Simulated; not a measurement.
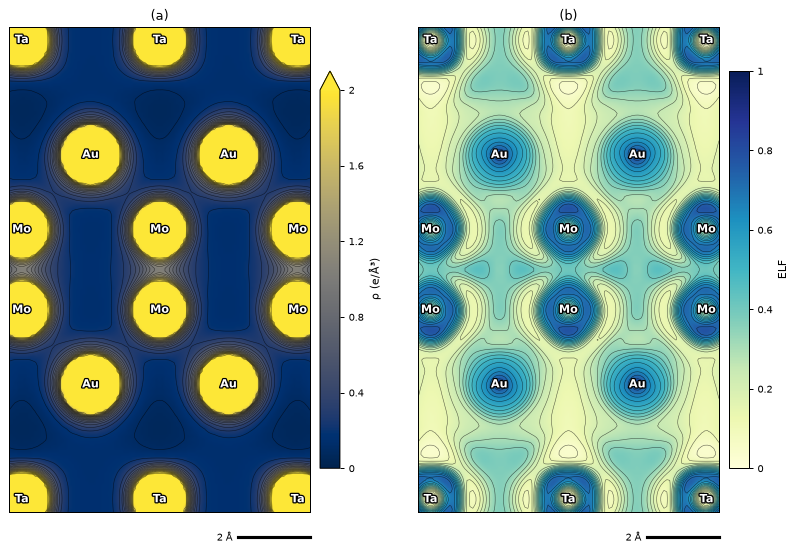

TaMo2Au2. (a) valence electron density; (b) ELF on the (010) plane of the conventional cell.

Space group I4/mmm; a structure generated by program, which may or may not match a known phase; computed without spin polarisation.

These are results of DFT PBE, scalar-relativistic, plane waves, PAW, not measurements.

In a PAW calculation such maps are meaningful between the atoms, not at the nuclei.

```
CELL_PARAMETERS angstrom
3.83038 0.00000 0.00000
0.00000 3.83038 0.00000
0.00000 0.00000 12.74738
ATOMIC_POSITIONS crystal
Ta 0.00000 0.00000 0.00000
Ta 0.50000 0.50000 0.50000
Mo 0.50000 0.50000 0.08755
Mo 0.00000 0.00000 0.58755
Mo 0.00000 0.00000 0.41245
Mo 0.50000 0.50000 0.91245
Au 0.00000 0.50000 0.25000
Au 0.50000 0.00000 0.75000
Au 0.50000 0.00000 0.25000
Au 0.00000 0.50000 0.75000
```

Interpret the plot.

The plane passes through Ta, Mo and Au nuclei. Mo–Mo (2.23 Å): the density is about 1 e/Å³ at the midpoint; the ELF is about 0.40 at the midpoint. Mo–Au (2.82 Å): ρ at the midpoint is about 0.31 e/Å³; the ELF is about 0.25 at the midpoint (no localised pair shows between them). Between the atoms the lowest density in this plane is 0.07 e/Å³. The features right at Ta, Mo and Au lie inside the PAW spheres, where the map follows smoothed inner orbitals and isn't to be read closely.

What Bader charges does the calculation give?

Electrons move from Ta towards Au. Bader charges: Ta +0.76, Mo +0.09 and Au −0.47 e.

Run time: the PBE single point behind this (5 atoms in its input) took 6.8 min of wall time on one thread of Arm Neoverse N1, with a peak memory of 1.4 GiB. Launch command: `dft run input.yaml --threads 1 --pin off --max-ram 2560MiB --backend cpu --events-out ev --progress --plain --runs-dir out`. The host was shared, and the program was a development build.
